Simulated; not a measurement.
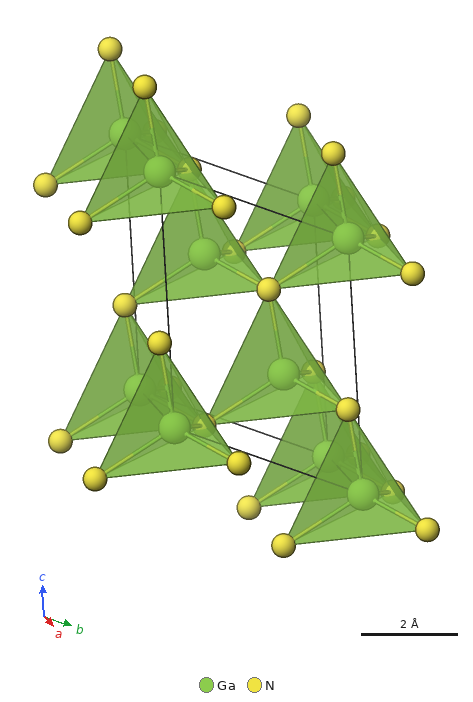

Figure 1. The starting structure (polyhedral view of the reduced cell, seen slightly off an axis; polyhedra are completed across the faces of the cell).

**Geometry relaxation of GaN (part 1 of 2)**

- system: GaN (6 atoms in the cell)
- method: DFT LDA, scalar-relativistic, plane waves, PAW, no spin polarisation

The structure derives from a Materials Project entry. It belongs to a series of runs on one base structure; here: film's bulk on the substrate's plane, third vector and atoms relaxed.

### The input
```yaml
crystal:
  lattice:
    - [5.6033815918, 0.0, 0.0]
    - [0.0, 7.9243782423, 0.0]
    - [0.933896932, 2.6414594141, 1.5258808429]
  atoms:
    - { symbol: Ga, position: [0.3333333333, 0.6666666667, 0.0] }
    - { symbol: Ga, position: [0.6666666667, 0.3333333333, 0.0] }
    - { symbol: Ga, position: [0.0, 0.0, 0.0] }
    - { symbol: "N", position: [0.3333333333, 0.4166666667, 0.0] }
    - { symbol: "N", position: [0.6666666667, 0.0833333333, 0.0] }
    - { symbol: "N", position: [0.0, 0.75, 0.0] }
basis:
  ecutwfc: 420
kpoints:
  mp_grid: { grid: [6, 5, 22] }
hamiltonian:
  xc: lda
scf:
  occupations: { method: gaussian, width: 0.02 }
output:
  forces: true
  stress: true
  eigenvalues: true
relax:
  adjacent_minimum: "off"
  f_tol: 0.01
  max_steps: 50
  cell: { fix: [a, b, gamma], stress_tol: 0.1 }
```

Run on 8 threads of Intel Xeon @ 2.70GHz, 189 GiB of memory available, shared host.

Launched with:
```bash
dft run input.yaml --threads 8 --pin off --max-ram 20480MiB --backend cpu --events-out ev --progress --plain --runs-dir out
```

### Output
```
Engine: dft, x86_64-unknown-linux-gnu
Pseudopotentials: kind: paw
Pseudopotential: Ga, paw, valence charge 13, recommended cutoff 420 eV (normal), Ga.paw
Pseudopotential: N, paw, valence charge 5, recommended cutoff 420 eV (normal), N.paw
Functional definition: SPW92
  exchange = slater_x
  correlation = pw_c
Crystal: 6 atoms, lattice volume = 67.754 Å³
Basis set: ecut = 420 eV, 1319 PW (Γ)
Bands: 33, of which v1, the nominal top of the filled ones, is band 27 counted from 1 (26 counted from 0)
Symmetry: 3 space group operations
Space group: Imm2 (ITA 44), of the structure as read, at distance tolerance 4.1e-5 Å
k-points: 332 of 660 (time reversal used)
Non-local potential: Ga, projectors of the file, l = 0: 2, l = 1: 2, l = 2: 3, l = 3: 1
Non-local potential: N, projectors of the file, l = 0: 2, l = 1: 2, l = 2: 1
PAW form: soft (Blöchl's): semilocal exchange-correlation on the pseudo side does not see the compensation charge
PAW frozen core: Ga, regenerated for the run's functional, and the local potential with it (the file was generated under x = pbe(κ = 0.804, μ = 0.2195149727645171), c = pbe(β = 0.06672455060314922))
PAW frozen core: N, regenerated for the run's functional, and the local potential with it (the file was generated under x = pbe(κ = 0.804, μ = 0.2195149727645171), c = pbe(β = 0.06672455060314922))
PAW one-centre angular grid: Ga, 590 points (default); XC on 64 Gauss nodes
PAW one-centre angular grid: N, 110 points (default); XC on 64 Gauss nodes
Initial density: superposition of atomic densities (neutral atoms: chi_scale 0, normalization atom), corrected by the library's trained network
Initial wavefunctions: pseudopotential atomic-orbital guess
Functional: x = slater, c = lda
SCF iter   1: F=—  HF=-12246.107047 eV  |F-HF|=—  |Δ(HF+E_count)|=         —  Δρ=1.32e-2  dr2=1.12e-1  ethr=1.77e-3  ⟨swp⟩=6.2  Hψ=41042  notcnv=0
preconditioner: auto → Resta (q_TF=auto, 2.627 Å⁻¹)  ε∞=5.0  [insulator: Δε(μ)=1.459 eV  Ē_g=16.492 eV  σ=0.020 eV  W_gap=1.00  n_scr=18 (ndim 8)  ℏωp=33.2 eV  f_vac=0.000  D(μ)=0.00/eV (n_scr^D=0)  ε∞_Penn≈5.0]
SCF iter   2: F=—  HF=-12246.075544 eV  |F-HF|=—  |Δ(HF+E_count)|=   3.15e-2  Δρ=3.59e-3  dr2=4.91e-3  ethr=2.07e-4  ⟨swp⟩=2.1  Hψ=17117  notcnv=0  defer=493
SCF iter   3: F=—  HF=-12246.074141 eV  |F-HF|=—  |Δ(HF+E_count)|=   1.40e-3  Δρ=1.60e-3  dr2=8.63e-4  ethr=9.09e-6  ⟨swp⟩=1.5  Hψ=10738  notcnv=0  defer=493
SCF iter   4: F=—  HF=-12246.073839 eV  |F-HF|=—  |Δ(HF+E_count)|=   3.02e-4  Δρ=1.34e-4  dr2=7.05e-6  ethr=1.60e-6  ⟨swp⟩=2.1  Hψ=13620  notcnv=0  defer=493
SCF iter   5: F=—  HF=-12246.073838 eV  |F-HF|=—  |Δ(HF+E_count)|=   1.08e-6  Δρ=2.03e-5  dr2=2.89e-7  ethr=1.31e-8  ⟨swp⟩=2.3  Hψ=17354  notcnv=0  defer=493
SCF iter   6: F=-12246.073838 eV  HF=-12246.073838 eV  |F-HF|=5.90e-9  |Δ(HF+E_count)|=   2.64e-9  Δρ=4.20e-6  dr2=8.62e-9  ethr=1.85e-10  ⟨swp⟩=8.0  Hψ=45317  notcnv=0
SCF 1 converged in 6 iterations: F = -12246.073838 eV  dr2 = 8.62e-9
  greatest PAW one-centre occupation: 0.996 electrons in one spin orbital (limit 2), on the Ga atom at site 2 (counted from 0), in its partial waves of l = 2
relax step   1: F+E_penalty+E_count = -12246.07383756 eV  Δ(F+E_penalty+E_count) = +0.000e0 eV  max|allowed force component| = 3.816e-1 eV/Å  Δτ_max = 0.0000 Å  P = -3.442 GPa  Ω = 67.754 Å³  fix = [a, b, gamma]  reactions: a -8.734, b -11.093 GPa; gamma -3.335 GPa/rad  (6 SCF iters, dr2 threshold 1.00e-7 eV, accepted)
Crystal: 6 atoms, lattice volume = 68.678 Å³
Basis set: ecut = 420 eV, 1337 PW (Γ)
Initial density: handed on by an earlier stage of this run
Initial wavefunctions: those handed on with the density
iter 1 solved again at ethr=1.21e-5 eV; its pass at ethr=3.10e-3 eV (dr2=6.56e-3 eV) is discarded
SCF iter   1: F=—  HF=-12246.107282 eV  |F-HF|=—  |Δ(HF+E_count)|=         —  Δρ=3.09e-3  dr2=6.50e-3  ethr=1.21e-5  ⟨swp⟩=2.1  Hψ=58032  notcnv=0
preconditioner: auto → Resta (q_TF=auto, 2.621 Å⁻¹)  ε∞=5.0  [insulator: Δε(μ)=1.525 eV  Ē_g=16.425 eV  σ=0.020 eV  W_gap=1.00  n_scr=20 (ndim 8)  ℏωp=32.9 eV  f_vac=0.001  D(μ)=0.00/eV (n_scr^D=0)  ε∞_Penn≈5.0]
SCF iter   2: F=—  HF=-12246.105396 eV  |F-HF|=—  |Δ(HF+E_count)|=   1.89e-3  Δρ=9.60e-4  dr2=4.35e-4  ethr=1.20e-5  ⟨swp⟩=2.0  Hψ=15879  notcnv=0
SCF iter   3: F=—  HF=-12246.105265 eV  |F-HF|=—  |Δ(HF+E_count)|=   1.31e-4  Δρ=4.69e-4  dr2=1.14e-4  ethr=8.06e-7  ⟨swp⟩=1.1  Hψ=11878  notcnv=0
SCF iter   4: F=—  HF=-12246.105234 eV  |F-HF|=—  |Δ(HF+E_count)|=   3.02e-5  Δρ=1.04e-4  dr2=5.66e-6  ethr=2.11e-7  ⟨swp⟩=2.2  Hψ=19825  notcnv=0
SCF iter   5: F=—  HF=-12246.105230 eV  |F-HF|=—  |Δ(HF+E_count)|=   4.50e-6  Δρ=4.61e-5  dr2=9.48e-7  ethr=1.11e-9  ⟨swp⟩=7.0  Hψ=53606  notcnv=0
SCF iter   6: F=-12246.105230 eV  HF=-12246.105230 eV  |F-HF|=6.07e-9  |Δ(HF+E_count)|=   4.98e-8  Δρ=6.78e-6  dr2=2.67e-8  ethr=1.11e-9  ⟨swp⟩=4.4  Hψ=40177  notcnv=0
SCF 2 converged in 6 iterations: F = -12246.105230 eV  dr2 = 2.67e-8
relax step   2: F+E_penalty+E_count = -12246.10522995 eV  Δ(F+E_penalty+E_count) = -3.139e-2 eV  max|allowed force component| = 2.764e-1 eV/Å  Δτ_max = 0.0007 Å  P = -6.201 GPa  Ω = 68.678 Å³  energy of the carried Pulay correction = -3.687e-3 eV  fix = [a, b, gamma]  reactions: a -10.093, b -11.811 GPa; gamma -2.429 GPa/rad  (6 SCF iters, dr2 threshold 6.00e-7 eV, accepted)
Crystal: 6 atoms, lattice volume = 69.032 Å³
Basis set: ecut = 420 eV, 1345 PW (Γ)
iter 1 solved again at ethr=2.64e-6 eV; its pass at ethr=3.10e-3 eV (dr2=1.43e-3 eV) is discarded
SCF iter   1: F=—  HF=-12246.116238 eV  |F-HF|=—  |Δ(HF+E_count)|=         —  Δρ=1.58e-3  dr2=1.52e-3  ethr=2.64e-6  ⟨swp⟩=2.1  Hψ=51725  notcnv=0
preconditioner: auto → Resta (q_TF=auto, 2.619 Å⁻¹)  ε∞=5.0  [insulator: Δε(μ)=1.514 eV  Ē_g=16.392 eV  σ=0.020 eV  W_gap=1.00  n_scr=20 (ndim 8)  ℏωp=32.8 eV  f_vac=0.001  D(μ)=0.00/eV (n_scr^D=0)  ε∞_Penn≈5.0]
SCF iter   2: F=—  HF=-12246.115755 eV  |F-HF|=—  |Δ(HF+E_count)|=   4.83e-4  Δρ=6.03e-4  dr2=1.81e-4  ethr=2.64e-6  ⟨swp⟩=2.0  Hψ=13925  notcnv=0
SCF iter   3: F=—  HF=-12246.115690 eV  |F-HF|=—  |Δ(HF+E_count)|=   6.52e-5  Δρ=2.19e-4  dr2=2.88e-5  ethr=3.35e-7  ⟨swp⟩=2.6  Hψ=20067  notcnv=0
SCF iter   4: F=—  HF=-12246.115683 eV  |F-HF|=—  |Δ(HF+E_count)|=   6.56e-6  Δρ=4.99e-5  dr2=1.33e-6  ethr=5.33e-8  ⟨swp⟩=2.1  Hψ=18436  notcnv=0
SCF iter   5: F=—  HF=-12246.115683 eV  |F-HF|=—  |Δ(HF+E_count)|=   4.32e-8  Δρ=2.52e-5  dr2=2.37e-7  ethr=1.11e-9  ⟨swp⟩=5.5  Hψ=46234  notcnv=0
SCF iter   6: F=-12246.115683 eV  HF=-12246.115683 eV  |F-HF|=5.32e-9  |Δ(HF+E_count)|=   2.96e-7  Δρ=5.05e-6  dr2=1.39e-8  ethr=4.38e-10  ⟨swp⟩=5.0  Hψ=45021  notcnv=0
SCF 3 converged in 6 iterations: F = -12246.115683 eV  dr2 = 1.39e-8
relax step   3: F+E_penalty+E_count = -12246.11568268 eV  Δ(F+E_penalty+E_count) = -1.045e-2 eV  max|allowed force component| = 1.360e-1 eV/Å  Δτ_max = 0.0052 Å  P = -7.341 GPa  Ω = 69.032 Å³  energy of the carried Pulay correction = -5.086e-3 eV  fix = [a, b, gamma]  reactions: a -10.537, b -11.862 GPa; gamma -1.872 GPa/rad  (6 SCF iters, dr2 threshold 6.00e-7 eV, accepted)
Crystal: 6 atoms, lattice volume = 68.954 Å³
iter 1 solved again at ethr=1.24e-6 eV; its pass at ethr=3.10e-3 eV (dr2=6.70e-4 eV) is discarded
SCF iter   1: F=—  HF=-12246.119921 eV  |F-HF|=—  |Δ(HF+E_count)|=         —  Δρ=1.48e-3  dr2=6.85e-4  ethr=1.24e-6  ⟨swp⟩=2.2  Hψ=46140  notcnv=0
preconditioner: auto → Resta (q_TF=auto, 2.619 Å⁻¹)  ε∞=5.0  [insulator: Δε(μ)=1.498 eV  Ē_g=16.398 eV  σ=0.020 eV  W_gap=1.00  n_scr=20 (ndim 8)  ℏωp=32.9 eV  f_vac=0.001  D(μ)=0.00/eV (n_scr^D=0)  ε∞_Penn≈5.0]
SCF iter   2: F=—  HF=-12246.119701 eV  |F-HF|=—  |Δ(HF+E_count)|=   2.20e-4  Δρ=7.45e-4  dr2=1.93e-4  ethr=1.24e-6  ⟨swp⟩=2.0  Hψ=18885  notcnv=0
SCF iter   3: F=—  HF=-12246.119640 eV  |F-HF|=—  |Δ(HF+E_count)|=   6.15e-5  Δρ=9.07e-5  dr2=5.46e-6  ethr=3.57e-7  ⟨swp⟩=2.0  Hψ=19056  notcnv=0
SCF iter   4: F=—  HF=-12246.119639 eV  |F-HF|=—  |Δ(HF+E_count)|=   1.69e-7  Δρ=5.31e-5  dr2=1.50e-6  ethr=1.11e-9  ⟨swp⟩=6.7  Hψ=48502  notcnv=0
SCF iter   5: F=-12246.119639 eV  HF=-12246.119639 eV  |F-HF|=7.07e-9  |Δ(HF+E_count)|=   4.97e-7  Δρ=6.51e-6  dr2=2.29e-8  ethr=1.11e-9  ⟨swp⟩=5.0  Hψ=45776  notcnv=0
SCF 4 converged in 5 iterations: F = -12246.119639 eV  dr2 = 2.29e-8
relax step   4: F+E_penalty+E_count = -12246.11963895 eV  Δ(F+E_penalty+E_count) = -3.956e-3 eV  max|allowed force component| = 8.057e-4 eV/Å  Δτ_max = 0.0074 Å  P = -7.294 GPa  Ω = 68.954 Å³  energy of the carried Pulay correction = -4.778e-3 eV  fix = [a, b, gamma]  reactions: a -10.360, b -11.490 GPa; gamma -1.597 GPa/rad  (5 SCF iters, dr2 threshold 6.00e-7 eV, accepted)
Initial wavefunctions: pseudopotential atomic-orbital guess (no wavefunctions were taken with the density)
iter 1 solved again at ethr=4.32e-8 eV; its pass at ethr=3.10e-3 eV (dr2=2.33e-5 eV) is discarded
SCF iter   1: F=—  HF=-12246.125197 eV  |F-HF|=—  |Δ(HF+E_count)|=         —  Δρ=4.90e-4  dr2=5.86e-6  ethr=4.32e-8  ⟨swp⟩=3.0  Hψ=71522  notcnv=0
preconditioner: auto → Resta (q_TF=auto, 2.619 Å⁻¹)  ε∞=5.0  [insulator: Δε(μ)=1.497 eV  Ē_g=16.398 eV  σ=0.020 eV  W_gap=1.00  n_scr=20 (ndim 8)  ℏωp=32.9 eV  f_vac=0.001  D(μ)=0.00/eV (n_scr^D=0)  ε∞_Penn≈5.0]
SCF iter   2: F=—  HF=-12246.125266 eV  |F-HF|=—  |Δ(HF+E_count)|=   6.94e-5  Δρ=2.48e-4  dr2=1.51e-6  ethr=1.09e-8  ⟨swp⟩=2.2  Hψ=13215  notcnv=0
SCF iter   3: F=—  HF=-12246.125288 eV  |F-HF|=—  |Δ(HF+E_count)|=   2.22e-5  Δρ=3.73e-5  dr2=9.42e-8  ethr=2.79e-9  ⟨swp⟩=2.6  Hψ=19300  notcnv=0
SCF iter   4: F=—  HF=-12246.125289 eV  |F-HF|=—  |Δ(HF+E_count)|=   4.16e-7  Δρ=2.98e-6  dr2=2.89e-9  ethr=1.74e-10  ⟨swp⟩=2.0  Hψ=19856  notcnv=0
SCF iter   5: F=—  HF=-12246.125289 eV  |F-HF|=—  |Δ(HF+E_count)|=   2.13e-9  Δρ=1.43e-6  dr2=2.73e-10  ethr=1.00e-12  ⟨swp⟩=4.5  Hψ=40483  notcnv=0
SCF iter   6: F=-12246.125289 eV  HF=-12246.125289 eV  |F-HF|=7.28e-12  |Δ(HF+E_count)|=  7.95e-10  Δρ=2.01e-7  dr2=1.04e-11  ethr=1.00e-12  ⟨swp⟩=4.0  Hψ=39083  notcnv=0
SCF 5 converged in 6 iterations: F = -12246.125289 eV  dr2 = 1.04e-11
relax step   5: F+E_penalty+E_count = -12246.12528890 eV  Δ(F+E_penalty+E_count) = -5.650e-3 eV  max|allowed force component| = 1.636e-3 eV/Å  Δτ_max = 0.0000 Å  P = -7.182 GPa  Ω = 68.954 Å³  fix = [a, b, gamma]  reactions: a -10.300, b -11.433 GPa; gamma -1.601 GPa/rad  stress off target by 1.86e-1 GPa on what of the cell is left free  SCF on the basis re-selected at this cell (its energy is not comparable with the rows above)  (6 SCF iters)
basis re-selected at this cell: Δ(F+E_penalty+E_count) = -5.650e-3 eV, ΔP = +0.112 GPa vs the last step (what re-selecting the basis moved, of the pressure what is left beyond the Pulay correction that the steps carried, after the strain that the cell walked since its last selection, with what the two solves' SCF thresholds leave and, on support functions, any second-order correction that the steps lacked; it is no measure of the basis error at this ecutwfc). This SCF's stress stands 1.86e-1 GPa from its target on what of the cell is left free (relax.cell.stress_tol is 1.00e-1 GPa) and its largest allowed force component is 1.64e-3 eV/Å (relax.f_tol is 1.00e-2 eV/Å): not within both, so this SCF does not close the relaxation
Crystal: 6 atoms, lattice volume = 68.987 Å³
iter 1 solved again at ethr=1.23e-8 eV; its pass at ethr=3.10e-3 eV (dr2=6.64e-6 eV) is discarded
SCF iter   1: F=—  HF=-12246.125179 eV  |F-HF|=—  |Δ(HF+E_count)|=         —  Δρ=1.03e-4  dr2=7.05e-6  ethr=1.23e-8  ⟨swp⟩=2.1  Hψ=48980  notcnv=0
preconditioner: auto → Resta (q_TF=auto, 2.619 Å⁻¹)  ε∞=5.0  [insulator: Δε(μ)=1.496 eV  Ē_g=16.395 eV  σ=0.020 eV  W_gap=1.00  n_scr=20 (ndim 8)  ℏωp=32.9 eV  f_vac=0.001  D(μ)=0.00/eV (n_scr^D=0)  ε∞_Penn≈5.0]
SCF iter   2: F=—  HF=-12246.125177 eV  |F-HF|=—  |Δ(HF+E_count)|=   1.99e-6  Δρ=3.31e-5  dr2=4.86e-7  ethr=1.23e-8  ⟨swp⟩=2.0  Hψ=13949  notcnv=0
SCF iter   3: F=—  HF=-12246.125176 eV  |F-HF|=—  |Δ(HF+E_count)|=   1.45e-7  Δρ=1.60e-5  dr2=1.36e-7  ethr=1.60e-10  ⟨swp⟩=4.1  Hψ=37846  notcnv=0
SCF iter   4: F=-12246.125176 eV  HF=-12246.125176 eV  |F-HF|=8.27e-9  |Δ(HF+E_count)|=   3.75e-8  Δρ=3.00e-6  dr2=5.07e-9  ethr=1.60e-10  ⟨swp⟩=4.1  Hψ=38144  notcnv=0
SCF 6 converged in 4 iterations: F = -12246.125176 eV  dr2 = 5.07e-9
relax step   6: F+E_penalty+E_count = -12246.12517635 eV  Δ(F+E_penalty+E_count) = +1.126e-4 eV  max|allowed force component| = 1.369e-4 eV/Å  Δτ_max = 0.0001 Å  P = -7.265 GPa  Ω = 68.987 Å³  energy of the carried Pulay correction = -1.311e-4 eV  fix = [a, b, gamma]  reactions: a -10.340, b -11.456 GPa; gamma -1.577 GPa/rad  (4 SCF iters, dr2 threshold 8.63e-8 eV, accepted)
iter 1 solved again at ethr=2.36e-8 eV; its pass at ethr=3.10e-3 eV (dr2=1.27e-5 eV) is discarded
SCF iter   1: F=—  HF=-12246.125301 eV  |F-HF|=—  |Δ(HF+E_count)|=         —  Δρ=4.80e-6  dr2=6.43e-9  ethr=2.36e-8  ⟨swp⟩=3.0  Hψ=71965  notcnv=0
preconditioner: auto → Resta (q_TF=auto, 2.619 Å⁻¹)  ε∞=5.0  [insulator: Δε(μ)=1.497 eV  Ē_g=16.395 eV  σ=0.020 eV  W_gap=1.00  n_scr=20 (ndim 8)  ℏωp=32.9 eV  f_vac=0.001  D(μ)=0.00/eV (n_scr^D=0)  ε∞_Penn≈5.0]
SCF iter   2: F=—  HF=-12246.125303 eV  |F-HF|=—  |Δ(HF+E_count)|=   1.67e-6  Δρ=2.50e-6  dr2=1.75e-9  ethr=1.19e-11  ⟨swp⟩=2.1  Hψ=19956  notcnv=0
SCF iter   3: F=—  HF=-12246.125303 eV  |F-HF|=—  |Δ(HF+E_count)|=  1.13e-10  Δρ=1.39e-6  dr2=6.44e-10  ethr=3.24e-12  ⟨swp⟩=2.0  Hψ=15184  notcnv=0
SCF iter   4: F=-12246.125303 eV  HF=-12246.125303 eV  |F-HF|=1.82e-11  |Δ(HF+E_count)|=  1.31e-10  Δρ=7.09e-7  dr2=1.41e-10  ethr=1.00e-12  ⟨swp⟩=4.1  Hψ=35494  notcnv=0
SCF 7 converged in 4 iterations: F = -12246.125303 eV  dr2 = 1.41e-10
relax step   7: F+E_penalty+E_count = -12246.12530262 eV  Δ(F+E_penalty+E_count) = -1.263e-4 eV  max|allowed force component| = 1.207e-4 eV/Å  Δτ_max = 0.0000 Å  P = -7.264 GPa  Ω = 68.987 Å³  fix = [a, b, gamma]  reactions: a -10.340, b -11.456 GPa; gamma -1.577 GPa/rad  stress off target by 3.76e-3 GPa on what of the cell is left free  SCF on the basis re-selected at this cell (its energy is not comparable with the rows above)  (4 SCF iters)
```

The LDA cell relaxation behind this (6 atoms in its input) took 97 s on 8 threads of Intel Xeon at 2.7 GHz. The machine was shared with other jobs. The program was a development build.
